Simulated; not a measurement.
# Sr_i (6-fold void) (0) in a 56-atom cell of SrAl2S4 (Cccm), part 2 of 2

One charge state (0) of a self-interstitial in SrAl2S4 (Cccm), run in a cell of 56 host atoms with 1 Sr put in.

Plane-wave PAW DFT, PBEsol and LDA; relaxation and single points of a defect supercell.

So far: The starting structure; Relaxing the atoms, PBEsol.

**2. Relaxing the atoms, PBEsol (continued)**

Level of this step: plane-wave PAW DFT, PBEsol; relaxation of all atoms of a defect supercell.

The steps of the relaxation:

| step | energy less that of the first step (eV) | largest force component (eV/Å) |
| --- | --- | --- |
| 1 | 0.0000 | 2.5173 |
| 2 | -1.3372 | 1.2709 |
| 3 | -2.0171 | 0.4666 |
| 4 | -2.1767 | 0.1551 |
| 5 | -2.1936 | 0.0691 |
| 6 | -2.1992 | 0.0259 |
| 7 | -2.1999 | 0.0104 |

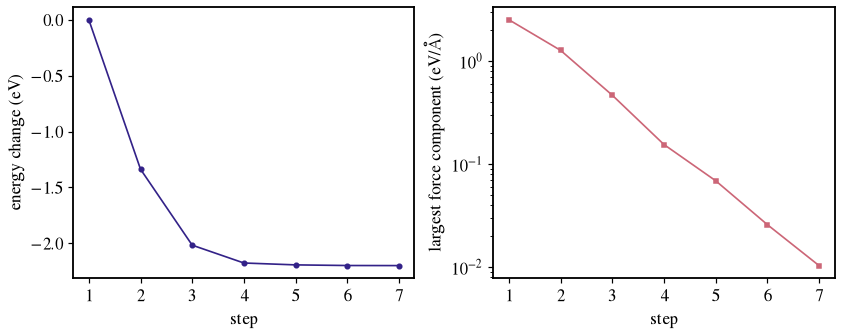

Energy and largest force along the relaxation.

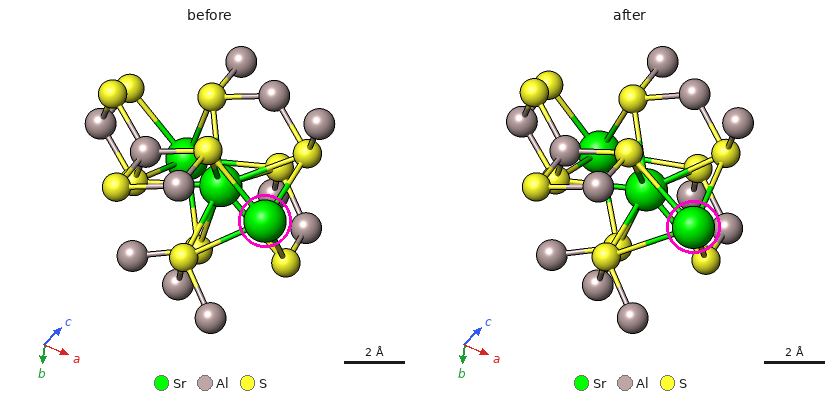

Before and after: the atoms that start within 5 Å of the centre. Sr8, which moves most, is ringed if it is among them.

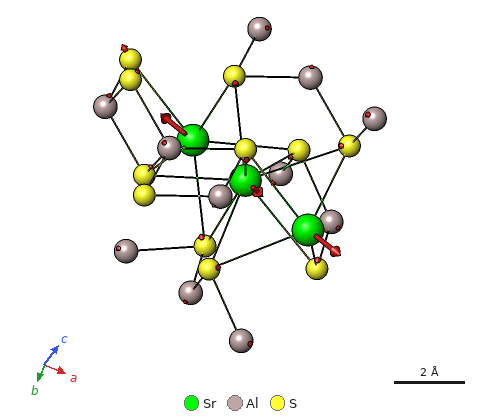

Displacements in the relaxation from the typed sites near the centre, exaggerated, the mean shift taken out; the longest in the cell stands for 0.61 Å.

The atoms that moved most (Å, from the sites as typed, ahead of the random displacement, the mean shift of all atoms taken out):

| atom | dx | dy | dz | length |
| --- | --- | --- | --- | --- |
| Sr8 | -0.613 | 0.000 | 0.006 | 0.613 |
| Sr5 | 0.606 | 0.000 | -0.015 | 0.606 |
| Sr57 | -0.004 | 0.142 | 0.239 | 0.278 |
| S28 | -0.075 | -0.009 | 0.100 | 0.125 |
| S36 | 0.063 | -0.012 | -0.104 | 0.122 |
| S56 | -0.022 | 0.112 | 0.000 | 0.114 |
| S52 | -0.033 | -0.104 | -0.004 | 0.109 |
| S40 | -0.054 | 0.006 | -0.094 | 0.109 |

The largest force component ends at 0.0104 eV/Å, within the tolerance of 0.02 eV/Å. The energy fell by 2.20 eV, counted from the randomly displaced start.

Neighbours of Sr57 at the end:

| atom | distance (Å) |
| --- | --- |
| S54 | 3.057 |
| S53 | 3.069 |
| S51 | 3.072 |
| S49 | 3.077 |
| S33 | 3.109 |
| S32 | 3.112 |
| S25 | 3.113 |
| S37 | 3.116 |

**3. Single point on the relaxed structure**

Defect states can disperse in a cell of this size, so the energy is taken again at a 2×2×2 shifted mesh, on the relaxed structure. This run also reports how far each state near the gap is spread, and the spin density at the nuclei.

The sampling is now a 2×2×2 shifted mesh.

File q0_M2.point/input.yaml:

```yaml
crystal:
  checkpoint: "../q0_M2.relax.run"
  host: checkpoint
basis:
  ecutwfc: 420
  xc_grid: 2
hamiltonian:
  xc: pbesol
kpoints:
  mp_grid: { grid: [2, 2, 2], shift: [0.5, 0.5, 0.5] }
magnetization:
  spin_polarized: true
  initial_magnetization: 2
  spin_locking: { lock_magnetization: hard }
scf:
  occupations: { method: fermi_dirac, width: 0.01 }
  max_iter: 100
output:
  forces: true
  eigenvalues: true
  charged_corrections:
    epsilon: [5.15, 4.65, 4.64]
    static_epsilon: [9.32, 8.46, 7.92]
    defect_position: [0.356364, 0.370336, 0.129664]
  eigenstates: { localisation: true }
  populations: true
  efg: {}
  band_densities: [{ bands: [v1, v1] }, { bands: [c1, c1] }]
  write_density: true
  write_potential: true
  volumetric_format: npy
  elf: true
checkpoint:
  read: "../q0_M2.relax.run"
  write: "../q0_M2.point.run"
  compress: false
  write_wavefunctions: false
  write_every: 100000
```

Run with:

```bash
dft run input.yaml --threads 4 --pin off --max-ram 7536MiB --backend cpu --events-out ev --progress --plain --runs-dir out
```

Numbers of over 12 decimals in the logs are rounded to 6 here.

What it wrote:

```text
[...]
crystal.checkpoint: the structure is that of <dir>, a `relax` run, at its step 7: its result, under pbesol at a charge of 0 e; 57 atoms read, 0 with a starting moment; crystal.structure_sha256 for this input is
Sr: output.efg is read without spin–orbit coupling, which moves field gradients at and beside such atoms by some per cent and up to a factor of two; PAW files take it under magnetization.noncollinear and magnetization.spin_orbit
[...]
Crystal: 57 atoms, lattice volume = 1277.713 Å³
Basis set: ecut = 420 eV, 24919 PW (Γ), exchange–correlation on 200×162×160 points (8 copies of the dense FFT grid, shifted against one another)
Bands: 223, of which v1, the nominal top of the filled ones, is band 165 counted from 1 (164 counted from 0)
Symmetry: 1 space group operations
[...]
k-points: 4 of 8 (time reversal used)
[...]
Stability of the state it starts from, as read at its close in the collinear treatment: not read negative (Ritz values of 1 − χ₀K, real part plus size of imaginary part, from 1.1 to 1.8, by its mixing steps under no symmetry); [...]
Starting moments: Σ|m| = 2 μB on 57 of 57 sites; this step starts from the density that it was given
[...]
iter 1 solved again at ethr=7.06e-6 eV; its pass at ethr=3.10e-3 eV (dr2=2.33e-2 eV) is discarded
[...]
SCF iter   9: F=-68220.743060 eV  HF=-68220.743060 eV  |F-HF|=1.34e-9  |Δ(HF+E_count)|=   2.14e-8  Δρ=2.15e-7 (↑2.15e-7 ↓1.38e-7)  dr2=5.11e-9  dr2_m=9.63e-11  M=2.000 μB ∫|m|=2.065 μB  ethr=8.05e-12  ⟨swp⟩=9.0  Hψ=10072  notcnv=0
SCF 1 converged in 9 iterations: F = -68220.743060 eV  dr2 = 5.11e-9
[...]
SCF converged after 9 iterations
[...]
Magnetization: 2.0000 μB (166.0000 up, 164.0000 down)
Absolute magnetization: 2.0646 μB (∫|ρ↑−ρ↓|, with the PAW one-centre terms)
[...]
Per-site moments (μB) at R_I (Å): [(0.017979, 1.255026), (0.00942705, 1.267440), (0.00766199, 1.267483), [... 54 left out ...]
Free energy (F): -68220.743060 eV
[...]
Internal energy: -68220.741057 eV  (E = F + TS)
E sigma→0 (E₀):  -68220.742059 eV
Entropy (-TS):   -0.002002 eV (-0.035 meV/atom)
Fermi energy:    8.609153 (↑ 8.718467, ↓ 6.578978) eV
[...]
--- Forces (eV/Å), atoms counted from 1 ---
  atom   1  Sr    -0.00427679    -0.00851222    -0.00775866
  atom   2  Sr    -0.00650399    -0.00371049     0.00173944
  [... 18 atoms left out ...]
  atom  21  Al    -0.02385274     0.06906230     0.04922691
  [... 3 atoms left out ...]
  atom  25  S      0.01941864     0.02777797     0.00562904
  [... 6 atoms left out ...]
  atom  32  S     -0.01655568    -0.02374861    -0.00993032
  atom  33  S      0.03884222     0.02042294     0.01169729
  [... 3 atoms left out ...]
  atom  37  S     -0.03400149    -0.03611991    -0.00108473
  [... 11 atoms left out ...]
  atom  49  S     -0.01280405     0.02848592    -0.00118142
  [... 1 atom left out ...]
  atom  51  S      0.03987731    -0.00463722     0.04133947
  [... 1 atom left out ...]
  atom  53  S     -0.01840863    -0.00344486    -0.06801340
  atom  54  S     -0.03159963    -0.02364757    -0.03664766
  [... 2 atoms left out ...]
  atom  57  Sr     0.01554283     0.00547425    -0.00309373
  max |Σ_I F_I| component: 2.21e-6 eV/Å
--- PAW observables at the nuclei: V_zz in 10²¹ V/m², potentials from the cell's mean, atoms counted from 1 ---
  [... 40 lines on atoms farther from the defect left out ...]
  atom  21  Al V_zz =    -1.110726   η = 0.2198   by run symmetry: allowed
            electrostatic potential = -1226.882424 V   contact ρ = 10041.505101 e/Å³   contact ρ_s (e/Å³): all electrons +0.229957, valence +0.234046
  [... 6 lines on atoms farther from the defect left out ...]
  atom  25  S  V_zz =    -4.522017   η = 0.7318   by run symmetry: allowed
[...]
atom  32  S  V_zz =    -4.527093   η = 0.7404   by run symmetry: allowed
[...]
atom  33  S  V_zz =    -4.530847   η = 0.7525   by run symmetry: allowed
[...]
atom  37  S  V_zz =    -4.554674   η = 0.7518   by run symmetry: allowed
[...]
atom  49  S  V_zz =    -4.588303   η = 0.6503   by run symmetry: allowed
[...]
atom  51  S  V_zz =    -4.577339   η = 0.6341   by run symmetry: allowed
[...]
atom  53  S  V_zz =    -4.561436   η = 0.6800   by run symmetry: allowed
[...]
atom  54  S  V_zz =    -4.609628   η = 0.6772   by run symmetry: allowed
[...]
atom  57  Sr V_zz =    +2.711026   η = 0.5963   by run symmetry: allowed
[...]
--- Band table (eV; the first three rows and the last of 8) ---
[...]
[... further k-points left out ...]
--- Löwdin populations: 57 sites ---
  site symbol       q [e]    m [muB]
     0     Sr      8.3421     0.0260
     1     Sr      8.3212     0.0053
  [... 18 atoms left out ...]
    20     Al      2.5096     0.0376
  [... 3 atoms left out ...]
    24      S      6.5860     0.0028
  [... 6 atoms left out ...]
    31      S      6.5879     0.0025
    32      S      6.5872     0.0028
  [... 3 atoms left out ...]
    36      S      6.5892     0.0028
  [... 11 atoms left out ...]
    48      S      6.5876     0.0035
  [... 1 atom left out ...]
    50      S      6.5875     0.0038
  [... 1 atom left out ...]
    52      S      6.5889     0.0043
    53      S      6.5898     0.0043
  [... 2 atoms left out ...]
    56     Sr      8.3811     0.0629
  spilling = 0.014930 (of n_electrons = 330.000000)
--- Band densities, each state counted as filled ---
  window                                       electrons  max residual (eV)  cut levels
  bands: [v1, v1]                    1.000000 + 1.000000             3.4e-4           0
  bands: [c1, c1]                    1.000000 + 1.000000             3.0e-4           0
```

Elapsed: 1.9 min, on 4 threads of Intel Xeon 6975P-C (Granite Rapids), shared host; peak memory 5.6 GiB; 6.9 min of CPU time.

Reading the cycles: dr2 is the Hartree energy of the density residual (eV), the measure of convergence; HF is the Harris–Foulkes estimate of the energy, which meets the free energy F at convergence.

Under PBEsol at a 2×2×2 shifted mesh the largest force component on this structure is 0.07 eV/Å.

States next to the filling edge at the first k-point, on the run's own zero (eigenstates.tsv). The participation number counts the atoms that a state is spread over, of 57; bands count from 0.

| spin | band | energy (eV) | occupation | participation | largest share on | share |
| --- | --- | --- | --- | --- | --- | --- |
| down | 158 | 4.273 | 1.00 | 21.5 | S42 | 0.12 |
| down | 159 | 4.468 | 1.00 | 36.7 | S48 | 0.04 |
| down | 160 | 4.525 | 1.00 | 35.8 | S39 | 0.05 |
| down | 161 | 4.560 | 1.00 | 35.7 | S41 | 0.04 |
| down | 162 | 4.581 | 1.00 | 37.5 | S45 | 0.04 |
| down | 163 | 4.601 | 1.00 | 37.3 | S26 | 0.04 |
| down | 164 | 8.528 | 0.00 | 18.6 | Sr57 | 0.13 |
| down | 165 | 8.709 | 0.00 | 43.0 | Sr1 | 0.06 |
| down | 166 | 8.824 | 0.00 | 47.0 | Al21 | 0.04 |
| down | 167 | 8.865 | 0.00 | 49.6 | Sr2 | 0.04 |
| down | 168 | 8.885 | 0.00 | 48.5 | Sr3 | 0.05 |
| up | 160 | 4.516 | 1.00 | 35.7 | S39 | 0.05 |
| up | 161 | 4.551 | 1.00 | 35.7 | S41 | 0.04 |
| up | 162 | 4.571 | 1.00 | 37.6 | S45 | 0.04 |
| up | 163 | 4.590 | 1.00 | 37.3 | S26 | 0.04 |
| up | 164 | 7.981 | 1.00 | 10.0 | Sr57 | 0.18 |
| up | 165 | 8.601 | 1.00 | 41.0 | Sr4 | 0.06 |
| up | 166 | 8.751 | 0.04 | 36.8 | Sr8 | 0.07 |
| up | 167 | 8.782 | 0.00 | 48.9 | Al21 | 0.03 |
| up | 168 | 8.823 | 0.00 | 51.4 | Sr3 | 0.04 |
| up | 169 | 8.867 | 0.00 | 43.4 | Sr2 | 0.06 |
| up | 170 | 8.909 | 0.00 | 52.7 | Sr3 | 0.03 |

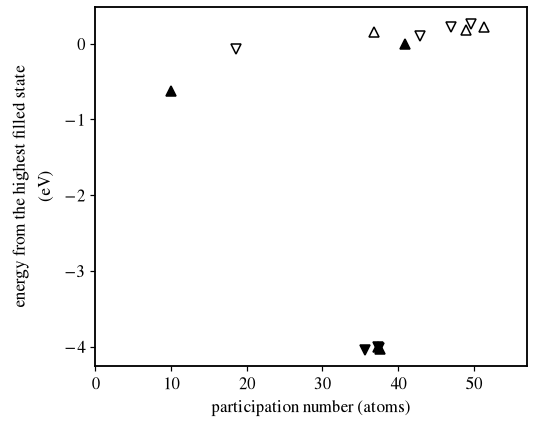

States next to the filling edge at the first k-point: energy against spread. Filled marks are occupied, open marks empty; triangles up and down are the spins.

Under PBEsol at the first k-point of a 2×2×2 shifted mesh, the highest filled state is spin up, spread over 41 of 57 atoms, and the lowest empty one, 0.07 eV below it, is spin down, spread over 19 of 57 atoms.

Löwdin populations of the atoms near the centre, and their excess over far atoms of the same element, which can also hold differences between inequivalent host sites (the log counts sites from 0):

| atom | distance from the centre (Å) | electrons | excess |
| --- | --- | --- | --- |
| Sr57 | 0.29 | 8.381 | 0.046 |
| S33 | 2.87 | 6.587 | 0.026 |
| S49 | 2.89 | 6.588 | 0.027 |
| S37 | 2.97 | 6.589 | 0.028 |
| S54 | 3.02 | 6.590 | 0.029 |
| S51 | 3.13 | 6.588 | 0.027 |
| S53 | 3.27 | 6.589 | 0.028 |
| S25 | 3.28 | 6.586 | 0.025 |

The largest moments in the atoms' spheres: Sr57 0.13, Sr8 0.08, Sr5 0.08, Sr4 0.02, Sr1 0.02, Sr6 0.02 μB.

Contact couplings A = (2/3) μ0 ge μB gN μN ρs / (2S h), for each element's most abundant magnetic isotope:

| atom | isotope | distance from the centre (Å) | contact spin density (e/Å³) | A (MHz) |
| --- | --- | --- | --- | --- |
| Sr8 | 87Sr | 3.58 | 2.81 | -40.5 |
| Sr5 | 87Sr | 3.58 | 2.75 | -39.6 |
| Al23 | 27Al | 4.74 | 0.435 | 37.6 |
| Al19 | 27Al | 4.58 | 0.421 | 36.3 |
| Al13 | 27Al | 5.00 | 0.415 | 35.8 |
| Al12 | 27Al | 4.84 | 0.399 | 34.5 |
| Al22 | 27Al | 4.77 | 0.330 | 28.5 |
| Al14 | 27Al | 3.73 | 0.315 | 27.2 |
| Al18 | 27Al | 4.58 | 0.290 | 25.0 |
| Sr57 | 87Sr | 0.29 | 1.59 | -22.9 |

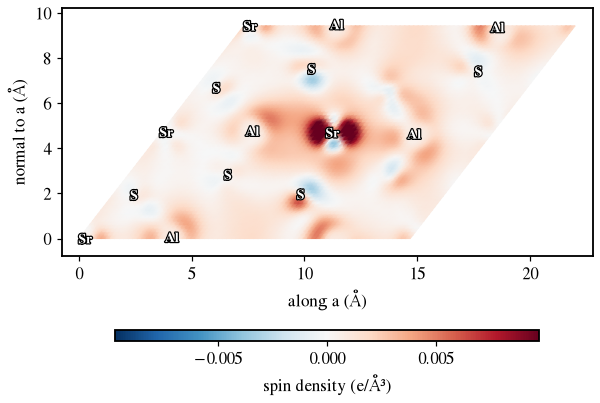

Spin density in the ac plane at fractional y = 0.370, through the centre, with atoms of Sr and Al and S within 0.45 Å of it.

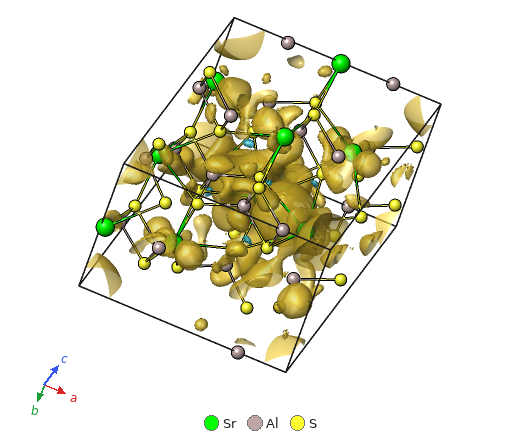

Surfaces of spin density = ±0.0027 e/Å³, which hold about 50 % of the integral of its size. The two colours are the two signs. Bonds to atoms that aren't drawn are left out.

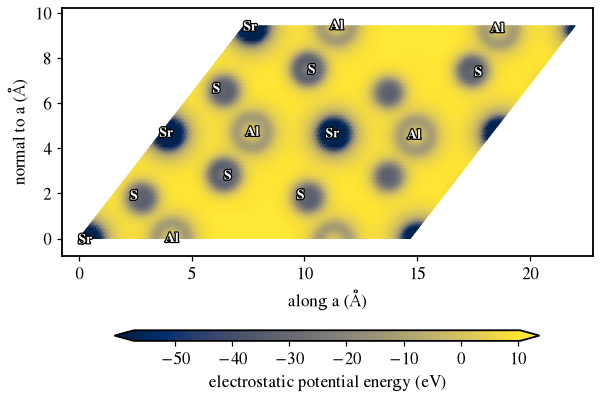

Electrostatic potential energy in the ac plane at fractional y = 0.370, through the centre, with atoms of Sr and Al and S within 0.45 Å of it. With pseudopotentials it is smooth inside the atoms' cores, unlike the true potential.

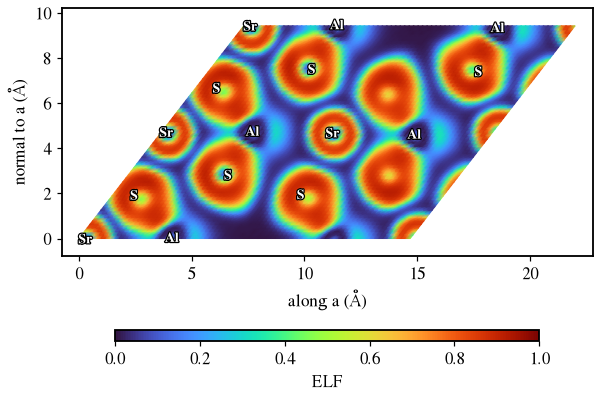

ELF in the ac plane at fractional y = 0.370, through the centre, with atoms of Sr and Al and S within 0.45 Å of it. It is the smooth field of the valence electrons, not physical close to the nuclei.

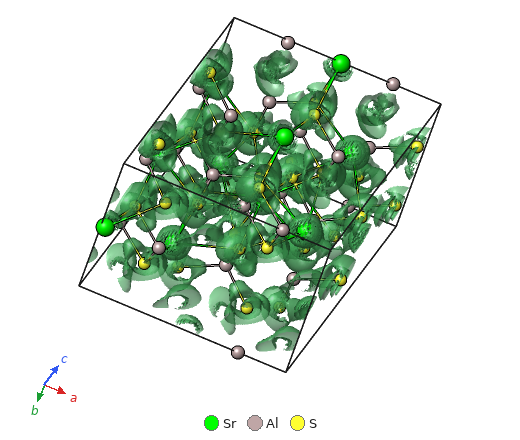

Surface of ELF = 0.84. Bonds to atoms that aren't drawn are left out.

**4. Single point on the relaxed structure, LDA**

LDA on the same structure is run to see how far the result rests on the functional, though not on the errors that semilocal functionals share; the sampling changes too, to one point at (¼, ¼, ¼), so differences hold both changes.

The sampling is now one point at (¼, ¼, ¼).

File q0_M2.lda/input.yaml:

```yaml
crystal:
  checkpoint: "../q0_M2.relax.run"
  host: checkpoint
basis:
  ecutwfc: 420
  xc_grid: 2
hamiltonian:
  xc: lda
kpoints:
  mp_grid: { grid: [1, 1, 1], shift: [0.25, 0.25, 0.25] }
magnetization:
  spin_polarized: true
  initial_magnetization: 2
  spin_locking: { lock_magnetization: hard }
scf:
  occupations: { method: fermi_dirac, width: 0.01 }
  max_iter: 100
output:
  forces: true
  eigenvalues: true
  charged_corrections:
    epsilon: [5.15, 4.65, 4.64]
    static_epsilon: [9.32, 8.46, 7.92]
    defect_position: [0.356364, 0.370336, 0.129664]
checkpoint:
  write: "../q0_M2.lda.run"
  compress: false
  write_wavefunctions: false
  write_every: 100000
```

What it wrote:

```text
[...]
Crystal: 57 atoms, lattice volume = 1277.713 Å³
Basis set: ecut = 420 eV, 24919 PW (Γ), exchange–correlation on 200×162×160 points (8 copies of the dense FFT grid, shifted against one another)
Bands: 223, of which v1, the nominal top of the filled ones, is band 165 counted from 1 (164 counted from 0)
Symmetry: 1 space group operations
[...]
k-points: 1
[...]
Starting moments: Σ|m| = 2 μB on 57 of 57 sites
[...]
SCF iter   1: F=—  HF=-67128.514780 eV  |F-HF|=—  |Δ(HF+E_count)|=         —  Δρ=2.01e-2 (↑2.01e-2 ↓1.88e-2)  dr2=4.68e1  dr2_m=1.49e-1  M=2.000 μB ∫|m|=2.006 μB  β_m=0.30  ethr=3.10e-3  ⟨swp⟩=11.0  Hψ=2934  notcnv=0  defer=18
[...]
Fermi energy:    8.273807 (↑ 8.466434, ↓ 6.307471) eV
[...]
--- Forces (eV/Å), atoms counted from 1 ---
  atom   1  Sr    -0.00248121     0.00123913    -0.00098475
  atom   2  Sr     0.00478872     0.00197177     0.00027603
  [... 18 atoms left out ...]
  atom  21  Al    -0.00651810    -0.01416041    -0.00651038
  [... 3 atoms left out ...]
  atom  25  S      0.00688876    -0.12255844    -0.02534663
  [... 6 atoms left out ...]
  atom  32  S     -0.00718448     0.13107499    -0.01337240
  atom  33  S     -0.00140849    -0.12231645     0.01483064
  [... 3 atoms left out ...]
  atom  37  S      0.00629849     0.12648904     0.02615436
  [... 11 atoms left out ...]
  atom  49  S     -0.03874872     0.01894209    -0.11525170
  [... 1 atom left out ...]
  atom  51  S      0.03796124    -0.01967360    -0.11959874
  [... 1 atom left out ...]
  atom  53  S     -0.03763245    -0.02303032     0.12134727
  atom  54  S      0.03921193     0.02241211     0.11659166
  [... 2 atoms left out ...]
  atom  57  Sr     0.00874983    -0.00468806    -0.00216154
  max |Σ_I F_I| component: 4.71e-6 eV/Å
--- Band table (eV) ---
[...]
[key lines of the parts left out:]
SCF converged after 11 iterations
Magnetization: 2.0000 μB (166.0000 up, 164.0000 down)
Free energy (F): -67112.981795 eV
```

Elapsed: 23 s, on 4 threads; peak memory 3 GiB; 89 s of CPU time.

Under LDA at one point at (¼, ¼, ¼) the largest force component on this structure is 0.15 eV/Å, so it isn't at rest in these settings.

The largest moments in the atoms' spheres: Sr57 0.11, Sr8 0.07, Sr5 0.07, Sr4 0.03, Sr1 0.03, Sr6 0.03 μB.

From the caveats of place-levels on the PBEsol run of this state at a 2×2×2 shifted mesh, each cut to its opening words:

- charge 0 (2 μB): its displacements don't fall off away from the defect: farther atoms stand 0.073 Å off the host's places
- charge 0 (2 μB): its moments are held at its close (magnetization.spin_locking), by a field of 0.095 eV a Bohr magneton, and its energy and levels are of the state that this [...]

**5. Results**

```
charge                                                                 : 0
total moment                                                           : 2.00 μB, locked in the input
energy over the lowest state of this charge, uncorrected               : 0.13 eV
energy gained in the first finished relaxation of this state as set up : 2.20 eV, from the start as set up
largest displacement from the places given at the start (PBEsol)       : 0.61 Å
neighbours of Sr57 (PBEsol)                                            : S 3.06, S 3.07, S 3.07, S 3.08, S 3.11, S 3.11, S 3.11, S 3.12 Å
highest filled state at the first k-point                              : spin up, spread over 41 of 57 atoms
lowest empty state at the first k-point                                : 0.07 eV below it, spin down, spread over 19 of 57 atoms
```

In words: At charge 0 the cell relaxes by 2.20 eV from its start (a figure that depends in part on that start) in its first finished relaxation; after the last one (PBEsol) atoms stand up to 0.61 Å from the places given at the start; at the first k-point the highest filled state is spread over 41 of 57 atoms and the lowest empty one lies 0.07 eV below it. place-levels (PBEsol) holds charge 0 at 0 μB (lowest) and 2 μB (0.13 eV over the lowest), and puts (+1/0) at 3.61 eV and (0/−1) at 3.83 eV (with band filling) above the valence top, with a gap of 3.80 eV. Another run of this charge, with another spin or start, lies 0.13 eV lower under PBEsol at a 2×2×2 shifted mesh, a margin that sampling or further relaxation can turn. The energy fell by 2.200 eV from the randomly displaced start; against the sites as typed, Sr8 ends farthest off, by 0.61 Å, once the mean shift is taken out. Under PBEsol the spin or a carrier reads as spread out; as far as it is, those hyperfine couplings shrink as the cell grows and aren't those of a centre alone. Limits: PBEsol makes the gap too small and tends to spread out bound carriers.

[Logs are printed without paths, hosts, clocks, repeated set-up lines and the standing remarks that a program may print on its own settings, such as how far it seeks lower states.]

[Hosts, paths, dates, database ids (printed as entryN), source tags and the programs' standing remarks are cut or masked in the printed files.]

[A defect's name tells the site on which it was built; relaxed atoms can leave that site.]

[For some hosts the program warned that the k-mesh of the response run may be too coarse for force constants and the static dielectric constant; such warnings are not shown here.]
